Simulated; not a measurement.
# MoP: electron–phonon coupling and the meshes behind it

MoP, hexagonal, space group P6̄m2 (No. 187); a = 3.241 Å and c = 3.194 Å. Computed with PBE. λ is the coupling constant of electrons and phonons, and the mesh of the coupling is the one on which the scattering of electrons was summed.

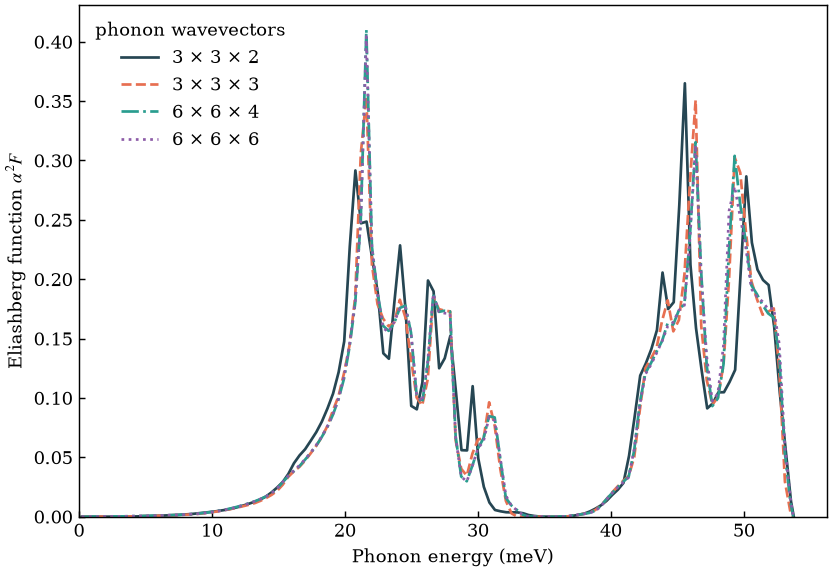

| phonon wavevectors | k-points | mesh of the coupling | λ | mean resistivity at 300 K (μΩ cm) |
| --- | --- | --- | --- | --- |
| 3 × 3 × 2 | 9 × 9 × 8 | 12 × 12 × 12 | 0.271 | 11.9 |
| 3 × 3 × 3 | 9 × 9 × 9 | 18 × 18 × 12 | 0.268 | 11.4 |
| 6 × 6 × 4 | 18 × 18 × 16 | 30 × 30 × 24 | 0.270 | 11.4 |
| 6 × 6 × 6 | 18 × 18 × 18 | 36 × 36 × 32 | 0.270 | 11.4 |

From the coarsest to the finest set of meshes λ goes from 0.271 to 0.270; the last step changes it by 0.1 %. The meshes of electrons and phonons grow together, so the change belongs to both. How far the last value still is from that of endlessly fine meshes can't be read off these runs.

Wall times of the underlying runs (DFPT phonons and electron-phonon coupling, PBE, MoP, 2 atoms, cutoff 420 eV), all on 1 × NVIDIA GB200 (shared by up to 2 runs) with 16 threads of Arm Neoverse V2, shared host:

| k-mesh | q-mesh | dense mesh | wall time |
| --- | --- | --- | --- |
| 9×9×8 | 3×3×2 | 12×12×12 | 10 s |
| 9×9×9 | 3×3×3 | 18×18×12 | 18 s |
| 18×18×16 | 6×6×4 | 30×30×24 | 1.8 min |
| 18×18×18 | 6×6×6 | 36×36×32 | 3.7 min |
